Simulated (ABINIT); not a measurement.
CsCdCl3 (Pm-3m), treated twice.

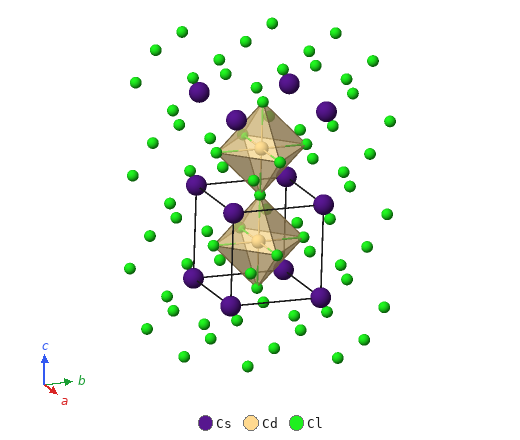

The structure (caesium purple, cadmium orange, chlorine green). 1×1×2 cells are drawn. Some periodic images of atoms are drawn too.

The database entry behind the starting cell is an old determination (1928), so it need not match the best structure at ambient conditions.

Symmetry: Pm-3m, No. 221, cubic system. Conventional cell: a = 5.200 Å, b = 5.200 Å, c = 5.200 Å, α = 90.00°, β = 90.00°, γ = 90.00°. Nearest to Cs lie 12 Cl at 3.68 Å. Cd has 6 Cl at 2.60 Å nearest. Nearest to Cl lie 2 Cd at 2.60 Å and 4 Cs at 3.68 Å. Farther neighbours and most contacts between anions are not listed.

```cif
data_structure
_symmetry_space_group_name_H-M 'P 1'
_symmetry_Int_Tables_number 1
_cell_length_a 5.2000
_cell_length_b 5.2000
_cell_length_c 5.2000
_cell_angle_alpha 90.000
_cell_angle_beta 90.000
_cell_angle_gamma 90.000
_cell_volume 140.61
loop_
_atom_site_label
_atom_site_type_symbol
_atom_site_fract_x
_atom_site_fract_y
_atom_site_fract_z
_atom_site_occupancy
Cs1 Cs 0.00000 0.00000 0.00000 1
Cd2 Cd 0.50000 0.50000 0.50000 1
Cl3 Cl 0.00000 0.50000 0.50000 1
Cl4 Cl 0.50000 0.00000 0.50000 1
Cl5 Cl 0.50000 0.50000 0.00000 1
```

The cell and positions come from the Crystallography Open Database and are kept as given unless a step says otherwise. Spin-orbit coupling is left out unless a run names it.

The first (ABINIT, G0W0 on LDA, norm-conserving files, 2×2×2 mesh, 196 bands, screening to 130.6 eV, Godby-Needs plasmon pole) moved the gap on the mesh from 1.51 eV to 3.70 eV.

Question: What gap does the second give (ABINIT, evGW on LDA, norm-conserving files, 2×2×2 mesh, 196 bands, screening to 130.6 eV, Godby-Needs plasmon pole, carried to self-consistency)?

4.55 eV, that is +0.86 eV from the first. Updating W too weakens the screening and widens the gap further.

The 2×2×2 mesh is coarse for this cell, which bears on the long-range parts of exchange and screening.

This is the ideal cubic cell; many perovskites, halides above all, are cubic only on average, and local tilts or off-centring can widen the gap.

Wall times in the study that this comes from, which may hold more runs than are used here (ABINIT, LDA, CsCdCl3, 5 atoms, cutoff 47 Ha), all on 4 MPI ranks of Arm Neoverse V1, shared host:

| run | k-mesh | bands | screening cutoff | frequencies | runs | wall time |
| --- | --- | --- | --- | --- | --- | --- |
| SCF | 4×4×4 | – | – | – | 1 | 1.7 min |
| states at fixed density | 2×2×2 | 214 | – | – | 1 | 3.8 min |
| screening | 2×2×2 | 196 | 4.8 Ha | plasmon pole | 1 | 82 s |
| G0W0 self-energy | 2×2×2 | 196 | 4.8 Ha | plasmon pole | 1 | 26 s |
| screening, one cycle | 2×2×2 | 196 | 4.8 Ha | plasmon pole | 6 | 27 to 64 s each |
| evGW self-energy, one cycle | 2×2×2 | 196 | 4.8 Ha | plasmon pole | 3 | 5.9 min each |

Each time is that of one step. Some steps read the files of earlier runs, which need not all be listed here.

[Paths, hosts, dates, memory and timing lines, banners, echoed tables and standing remarks are left out of the program output.]

[Logs are printed without paths, hosts, clocks, repeated set-up lines and the standing remarks that a program may print on its own settings, such as how far it seeks lower states.]

[Runs of the session that timed out or met a known fault of the program may be left out.]

[Hosts, paths, dates, database ids (printed as entryN), source tags and the programs' standing remarks are cut or masked in the printed files.]

[G0W0 gaps are taken among the corrected bands and points alone; a level outside them can change the order at an edge.]

[Where the unnamed code stands beside ABINIT at settings called matched, ABINIT's density can come from a denser mesh and the files from another edition; pairs whose starting gaps differed by over 0.03 eV were left out, so agreement reads better than it is.]
